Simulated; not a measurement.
# AlH3− (doublet): correlated methods under varied settings

Aim: run AlH3− (doublet) at one geometry under a spread of methods and options, and see what each costs and gives.

Method: the settings change from run to run; program: unnamed code, Gaussian basis.

20 further runs of the same task are left out: 3 for a known fault of the program, 5 that didn't finish, 12 set aside as unsound or not needed.

### Step 1. The geometry

The geometry is a PBE0/def2-TZVPD stationary point (not a proven minimum).

4 atoms, charge -1, spin multiplicity 2.

Atoms are counted from 1 here; the program's logs count them from 0.

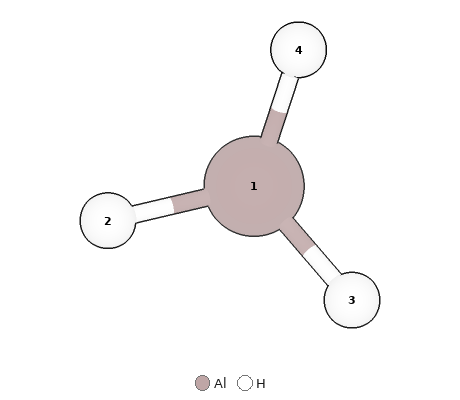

The structure; aluminium light grey, hydrogen white; atoms are numbered from 1 in the order of the file.

### Step 2. NEVPT2(3,4)/STO-3G

File in.yaml:

```yaml
crystal:
  periodic: [false, false, false]
  atoms:
    - {symbol: Al, position_ang: [0.000089, -0.000115, -0.050932]}
    - {symbol: H, position_ang: [1.559162, 0.012743, 0.457166]}
    - {symbol: H, position_ang: [-0.790913, 1.346129, 0.450047]}
    - {symbol: H, position_ang: [-0.770631, -1.355790, 0.456190]}
basis:
  gaussian: {orbitals: STO-3G}
total_charge: -1
magnetization: {spin_polarized: false, initial_magnetization: 1}
correlation: {method: sc_nevpt2, electrons: outside_noble_gas, active_space: {window: {electrons: 3, orbitals: 4}}}
output: {forces: true}
```

Run with:

```
dft run in.yaml --threads 1 --pin off --events-out ev --progress --plain --max-ram 2393MiB
```

The program printed:

```text
Functional definition: HF
  name "HF"
  cite "Fock, Z. Phys. 61, 126 (1930) doi:10.1007/BF01340294"
  parent pbe
  exchange = exact_x
  correlation = 0
128 factors; integrals over basis functions are off by at most 1.9e-5 eV
mean field evaluation 1: about -6541.8977 eV, gradient 1.1e1 eV
mean field evaluation 2: about -6541.9106 eV, gradient 1.1e1 eV
mean field evaluation 4: about -6543.1675 eV, gradient 4.3e-1 eV
mean field evaluation 8: about -6543.1683 eV, gradient 7.9e-5 eV
mean field -6543.16834963 eV, -240.4570017303 hartree, gradient 9.9e-7 eV, S^2 0.750000; 0 other end points of the search recorded, 0 dependent functions left out
reference -6543.16834963 eV, -240.4570017303 hartree; 9, 8 occupied and 3, 4 virtual orbitals, 128 factors
state -6543.56065983 eV, -240.4714188641 hartree
state -6543.56065983 eV, -240.4714188641 hartree; corrected -6544.08901287 eV, -240.4908354801 hartree
the calculation of the forces begins
Total energy: -6544.08901287 eV, -240.4908354801 hartree
Atom 0 at     0.000089    -0.000115    -0.050932 Å, force    -0.158189    -0.001963    -0.341157 eV/Å
Atom 1 at     1.559162     0.012743     0.457166 Å, force    -1.476338    -0.010751     0.145370 eV/Å
Atom 2 at    -0.790913     1.346129     0.450047 Å, force     0.827926    -1.414090     0.101123 eV/Å
Atom 3 at    -0.770631    -1.355790     0.456190 Å, force     0.806601     1.426805     0.094664 eV/Å
Dipole moment:     0.026279    -0.000522    -0.316378 e Å
```

Wall time 0.18 s (1 thread of Arm Neoverse V1, shared host).

From the report: 12 determinants; active occupations 1.98, 1.00, 0.02, 0.00.

### Step 3. CCSD on UHF/STO-3G

Changes to in.yaml since step 2:

```diff
@@ -10,4 +10,3 @@
 total_charge: -1
-magnetization: {spin_polarized: false, initial_magnetization: 1}
-correlation: {method: sc_nevpt2, electrons: outside_noble_gas, active_space: {window: {electrons: 3, orbitals: 4}}}
-output: {forces: true}
+magnetization: {spin_polarized: true, initial_magnetization: 1}
+correlation: {method: ccsd, electrons: all}
```

Same command.

The program printed:

```text
Functional definition: HF
  name "HF"
  cite "Fock, Z. Phys. 61, 126 (1930) doi:10.1007/BF01340294"
  parent pbe
  exchange = exact_x
  correlation = 0
128 factors; integrals over basis functions are off by at most 1.9e-5 eV
mean field evaluation 1: about -6541.7754 eV, gradient 9.1e0 eV
mean field evaluation 2: about -6541.7892 eV, gradient 9.1e0 eV
mean field evaluation 4: about -6543.1202 eV, gradient 1.3e0 eV
mean field evaluation 8: about -6543.1697 eV, gradient 1.1e-2 eV
mean field evaluation 16: about -6543.1576 eV, gradient 5.4e-1 eV
mean field -6543.16972979 eV, -240.4570524500 hartree, gradient 2.3e-6 eV, S^2 0.750124; 0 other end points of the search recorded, 0 dependent functions left out
reference -6543.16972979 eV, -240.4570524500 hartree; 9, 8 occupied and 3, 4 virtual orbitals, 128 factors
second order -1.00170730 eV of doubles, -0.00000000 eV of singles
cycle   1  -1.24555748 eV  change   -2.4e-1 eV  update   4.4e-2
cycle   2  -1.39137074 eV  change   -1.5e-1 eV  update   1.8e-2
cycle   3  -1.39124547 eV  change    1.3e-4 eV  update   2.0e-3
cycle   4  -1.39202987 eV  change   -7.8e-4 eV  update   9.4e-4
cycle   5  -1.39218016 eV  change   -1.5e-4 eV  update   3.6e-4
cycle   6  -1.39217773 eV  change    2.4e-6 eV  update   1.3e-4
cycle   7  -1.39219358 eV  change   -1.6e-5 eV  update   2.1e-5
cycle   8  -1.39218849 eV  change    5.1e-6 eV  update   6.0e-6
Total energy: -6544.56191828 eV, -240.5082144332 hartree
```

Wall time 0.18 s (1 thread of Arm Neoverse V1, shared host).

From the report: ⟨S²⟩ of the determinant 0.750 (pure doublet: 0.75); correlation -1.3922 eV; T1 0.006; largest double amplitude 0.05.

### Step 4. CCSDT(Q)/B/6-31G

Changes to in.yaml since step 3:

```diff
@@ -8,5 +8,7 @@
 basis:
-  gaussian: {orbitals: STO-3G}
+  gaussian: {orbitals: 6-31G}
 total_charge: -1
 magnetization: {spin_polarized: true, initial_magnetization: 1}
-correlation: {method: ccsd, electrons: all}
+hamiltonian: {xc: {name: PBE}}
+correlation: {method: ccsdt_q_b, electrons: valence}
+scf: {lower_state_search: light}
```

The command is unchanged.

The program printed:

```text
Functional definition: PBE
  name "PBE"
  cite "Perdew, Burke & Ernzerhof, Phys. Rev. Lett. 77, 3865 (1996) doi:10.1103/PhysRevLett.77.3865"
  parent pbe
  parameter kappa = 0.804
  parameter beta = 0.06672455060314922
  exchange = pbe_x(kappa = kappa, mu = beta*pi^2/3)
  correlation = pbe_c(beta = beta)
405 factors; integrals over basis functions are off by at most 8.0e-8 eV
mean field evaluation 1: about -6639.7472 eV, gradient 6.4e0 eV
mean field evaluation 2: about -6639.7453 eV, gradient 6.4e0 eV
mean field evaluation 4: about -6640.1238 eV, gradient 4.5e-1 eV
mean field evaluation 8: about -6640.1265 eV, gradient 2.7e-3 eV
mean field evaluation 16: about -6640.1265 eV, gradient 2.5e-6 eV
mean field -6640.12651416 eV, -244.0201485561 hartree, gradient 2.5e-6 eV, S^2 0.751566; 0 other end points of the search recorded, 0 dependent functions left out
5 core orbitals not correlated: weight in the atoms' cores, before any rotation towards them, 1.000 or more for the frozen orbitals, at most 0.000 for the correlated occupied ones
reference -6627.91263064 eV, -243.5712966154 hartree; 4, 3 occupied and 10, 11 virtual orbitals, 405 factors
second order -1.29009677 eV of doubles, -0.14352289 eV of singles
cycle   1  -1.74500780 eV  change   -3.2e-1 eV  update   4.8e-2
cycle   2  -1.90297454 eV  change   -1.6e-1 eV  update   2.1e-2
cycle   3  -1.91716147 eV  change   -1.4e-2 eV  update   6.4e-3
cycle   4  -1.91994189 eV  change   -2.8e-3 eV  update   2.2e-3
cycle   5  -1.91958832 eV  change    3.5e-4 eV  update   9.0e-4
cycle   6  -1.91951216 eV  change    7.6e-5 eV  update   4.0e-4
cycle   7  -1.91964342 eV  change   -1.3e-4 eV  update   1.0e-4
cycle   8  -1.91963729 eV  change    6.1e-6 eV  update   3.1e-5
cycle   9  -1.91962977 eV  change    7.5e-6 eV  update   1.0e-5
cycle  10  -1.91963177 eV  change   -2.0e-6 eV  update   3.4e-6
cycle  11  -1.91963209 eV  change   -3.3e-7 eV  update   1.1e-6
cycle  12  -1.91963205 eV  change    4.0e-8 eV  update   4.0e-7
perturbative correction -0.00061765 eV, -0.0000226984 hartree
Total energy: -6629.83288035 eV, -243.6418644907 hartree
```

It took 2.4 s on 1 thread of Arm Neoverse V1, shared host.

From the report: ⟨S²⟩ of the determinant 0.752 (pure doublet: 0.75); correlation -1.9202 eV; T1 0.020; largest double amplitude 0.04. The orbitals are Kohn-Sham ones, so correlation energy and T1 don't compare with those on Hartree-Fock orbitals.

### Step 5. CCSD(T)/aug-cc-pVDZ

Changes to in.yaml since step 4:

```diff
@@ -8,7 +8,6 @@
 basis:
-  gaussian: {orbitals: 6-31G}
+  gaussian: {orbitals: aug-cc-pVDZ}
 total_charge: -1
 magnetization: {spin_polarized: true, initial_magnetization: 1}
-hamiltonian: {xc: {name: PBE}}
-correlation: {method: ccsdt_q_b, electrons: valence}
-scf: {lower_state_search: light}
+hamiltonian: {xc: {name: B3LYP}}
+correlation: {method: ccsd_t, electrons: outside_noble_gas}
```

The command is unchanged.

The program printed:

```text
Functional definition: B3LYP
  name "B3LYP"
  cite "Stephens, Devlin, Chabalowski & Frisch, J. Phys. Chem. 98, 11623 (1994) doi:10.1021/j100096a001"
  cite "Becke, Phys. Rev. A 38, 3098 (1988) doi:10.1103/PhysRevA.38.3098"
  cite "Lee, Yang & Parr, Phys. Rev. B 37, 785 (1988) doi:10.1103/PhysRevB.37.785"
  cite "Vosko, Wilk & Nusair, Can. J. Phys. 58, 1200 (1980) doi:10.1139/p80-159"
  parameter a0 = 0.2
  parameter ax = 0.72
  parameter ac = 0.81
  exchange = (1 - a0 - ax)*slater_x + ax*b88_x + a0*exact_x
  correlation = (1 - ac)*vwn_rpa_c + ac*lyp_c
522 factors; integrals over basis functions are off by at most 4.8e-4 eV
mean field evaluation 1: about -6645.5151 eV, gradient 7.0e0 eV
mean field evaluation 2: about -6645.5201 eV, gradient 7.0e0 eV
mean field evaluation 4: about -6645.9531 eV, gradient 5.3e-1 eV
mean field evaluation 8: about -6645.9573 eV, gradient 1.2e-2 eV
mean field evaluation 16: about -6645.9573 eV, gradient 8.4e-6 eV
mean field -6645.95734416 eV, -244.2344276060 hartree, gradient 8.4e-6 eV, S^2 0.751354; 0 other end points of the search recorded, 0 dependent functions left out
5 core orbitals not correlated: weight in the atoms' cores, before any rotation towards them, 1.000 or more for the frozen orbitals, at most 0.000 for the correlated occupied ones
reference -6629.24969635 eV, -243.6204328741 hartree; 4, 3 occupied and 45, 46 virtual orbitals, 522 factors
second order -2.60015647 eV of doubles, -0.11925610 eV of singles
cycle   1  -3.22980249 eV  change   -5.1e-1 eV  update   5.5e-2
cycle   2  -3.40710758 eV  change   -1.8e-1 eV  update   1.8e-2
cycle   3  -3.41318008 eV  change   -6.1e-3 eV  update   4.9e-3
cycle   4  -3.41328835 eV  change   -1.1e-4 eV  update   2.3e-3
cycle   5  -3.41260693 eV  change    6.8e-4 eV  update   8.9e-4
cycle   6  -3.41237926 eV  change    2.3e-4 eV  update   2.9e-4
cycle   7  -3.41241163 eV  change   -3.2e-5 eV  update   1.1e-4
cycle   8  -3.41244109 eV  change   -2.9e-5 eV  update   3.9e-5
cycle   9  -3.41243801 eV  change    3.1e-6 eV  update   1.4e-5
cycle  10  -3.41243519 eV  change    2.8e-6 eV  update   4.7e-6
perturbative correction -0.06906610 eV, -0.0025381325 hartree
Total energy: -6632.73119764 eV, -243.7483756867 hartree
```

It took 2.4 s on 1 thread of Arm Neoverse V1, shared host.

From the report: ⟨S²⟩ of the determinant 0.751 (pure doublet: 0.75); correlation -3.4815 eV; T1 0.023; largest double amplitude 0.03. The orbitals are Kohn-Sham ones, so correlation energy and T1 don't compare with those on Hartree-Fock orbitals.

### Step 6. CCSDTQ on UHF/6-31G

Changes to in.yaml since step 5:

```diff
@@ -8,6 +8,7 @@
 basis:
-  gaussian: {orbitals: aug-cc-pVDZ}
+  gaussian: {orbitals: 6-31G}
 total_charge: -1
 magnetization: {spin_polarized: true, initial_magnetization: 1}
-hamiltonian: {xc: {name: B3LYP}}
-correlation: {method: ccsd_t, electrons: outside_noble_gas}
+correlation: {method: ccsdtq, electrons: outside_noble_gas}
+accuracy: high
+output: {forces: true}
```

The command is unchanged.

The program printed:

```text
Functional definition: HF
  name "HF"
  cite "Fock, Z. Phys. 61, 126 (1930) doi:10.1007/BF01340294"
  parent pbe
  exchange = exact_x
  correlation = 0
416 factors; integrals over basis functions are off by at most 3.0e-9 eV
mean field evaluation 1: about -6627.6306 eV, gradient 5.6e0 eV
mean field evaluation 2: about -6627.6335 eV, gradient 5.6e0 eV
mean field evaluation 4: about -6628.1570 eV, gradient 5.9e-1 eV
mean field evaluation 8: about -6628.1702 eV, gradient 7.9e-4 eV
mean field evaluation 16: about -6628.1495 eV, gradient 5.8e-1 eV
mean field -6628.17019432 eV, -243.5807619061 hartree, gradient 4.4e-8 eV, S^2 0.754004; 0 other end points of the search recorded, 0 dependent functions left out
5 core orbitals not correlated: weight in the atoms' cores, before any rotation towards them, 1.000 or more for the frozen orbitals, at most 0.000 for the correlated occupied ones
reference -6628.17019432 eV, -243.5807619061 hartree; 4, 3 occupied and 10, 11 virtual orbitals, 416 factors
second order -1.18799839 eV of doubles, -0.00000000 eV of singles
cycle   1  -1.51502422 eV  change   -3.3e-1 eV  update   5.4e-2
cycle   2  -1.71490692 eV  change   -2.0e-1 eV  update   2.6e-2
cycle   3  -1.72693717 eV  change   -1.2e-2 eV  update   7.0e-3
cycle   4  -1.72841830 eV  change   -1.5e-3 eV  update   2.0e-3
cycle   5  -1.72837811 eV  change    4.0e-5 eV  update   9.7e-4
cycle   6  -1.72847671 eV  change   -9.9e-5 eV  update   4.1e-4
cycle   7  -1.72865246 eV  change   -1.8e-4 eV  update   1.0e-4
cycle   8  -1.72862496 eV  change    2.8e-5 eV  update   4.2e-5
cycle   9  -1.72860043 eV  change    2.5e-5 eV  update   1.6e-5
cycle  10  -1.72860941 eV  change   -9.0e-6 eV  update   4.5e-6
cycle  11  -1.72861078 eV  change   -1.4e-6 eV  update   1.7e-6
cycle  12  -1.72861057 eV  change    2.1e-7 eV  update   7.4e-7
cycle  13  -1.72861003 eV  change    5.4e-7 eV  update   2.4e-7
cycle  14  -1.72861012 eV  change   -9.2e-8 eV  update   9.0e-8
cycle  15  -1.72861014 eV  change   -2.0e-8 eV  update   3.1e-8
cycle  16  -1.72861016 eV  change   -1.1e-8 eV  update   1.6e-8
cycle  17  -1.72861017 eV  change   -1.0e-8 eV  update   1.1e-8
cycle  18  -1.72861017 eV  change   -4.0e-9 eV  update   4.9e-9
cycle  19  -1.72861017 eV  change   3.6e-10 eV  update   1.9e-9
cycle  20  -1.72861017 eV  change    1.2e-9 eV  update  7.0e-10
cycle  21  -1.72861017 eV  change   4.1e-10 eV  update  2.6e-10
the calculation of the forces begins
Total energy: -6629.89880449 eV, -243.6442871581 hartree
Atom 0 at     0.000089    -0.000115    -0.050932 Å, force     0.000491    -0.000634    -0.280410 eV/Å
Atom 1 at     1.559162     0.012743     0.457166 Å, force     0.433268     0.003467     0.094219 eV/Å
Atom 2 at    -0.790913     1.346129     0.450047 Å, force    -0.219697     0.373948     0.092242 eV/Å
Atom 3 at    -0.770631    -1.355790     0.456190 Å, force    -0.214062    -0.376781     0.093948 eV/Å
Dipole moment:     0.000048    -0.000062    -0.027273 e Å
```

It took 82 s on 1 thread of Arm Neoverse V1, shared host; peak memory 1.1 GiB.

From the report: ⟨S²⟩ of the determinant 0.754 (pure doublet: 0.75); correlation -1.7286 eV; T1 0.014; largest double amplitude 0.04.

### Step 7. All runs side by side

Where basis and cores are those of an earlier UCCSDT(Q)/aug-cc-pVDZ run (-6632.8016 eV), and the state is the same kind, the miss against it is given.

| level | correlated | functions | energy (eV) | from UCCSDT(Q) (meV) | time |
| --- | --- | --- | --- | --- | --- |
| NEVPT2(3,4)/STO-3G | outside noble gas | 12 | -6544.0890 |  | 0.18 s |
| CCSD on UHF/STO-3G | all | 12 | -6544.5619 |  | 0.18 s |
| CCSDT(Q)/B/6-31G (on PBE orbitals) | valence | 19 | -6629.8329 |  | 2.4 s |
| CCSD(T)/aug-cc-pVDZ (on B3LYP orbitals) | outside noble gas | 54 | -6632.7312 | 70.4 | 2.4 s |
| CCSDTQ on UHF/6-31G | outside noble gas | 19 | -6629.8988 |  | 82 s |

### Step 8. What came out

| quantity | value |
| --- | --- |
| runs | 5 |
| quickest | NEVPT2(3,4)/STO-3G, 0.18 s |
| slowest | CCSDTQ on UHF/6-31G, 82 s |

**Reading.** Total energies in different bases, with other cores or another treatment of relativity can't be set against each other. CCSDTQ on UHF/6-31G took 456 times as long as NEVPT2(3,4)/STO-3G; the jobs differ in more than the method. Cores frozen from Kohn-Sham orbitals shift the total energy.
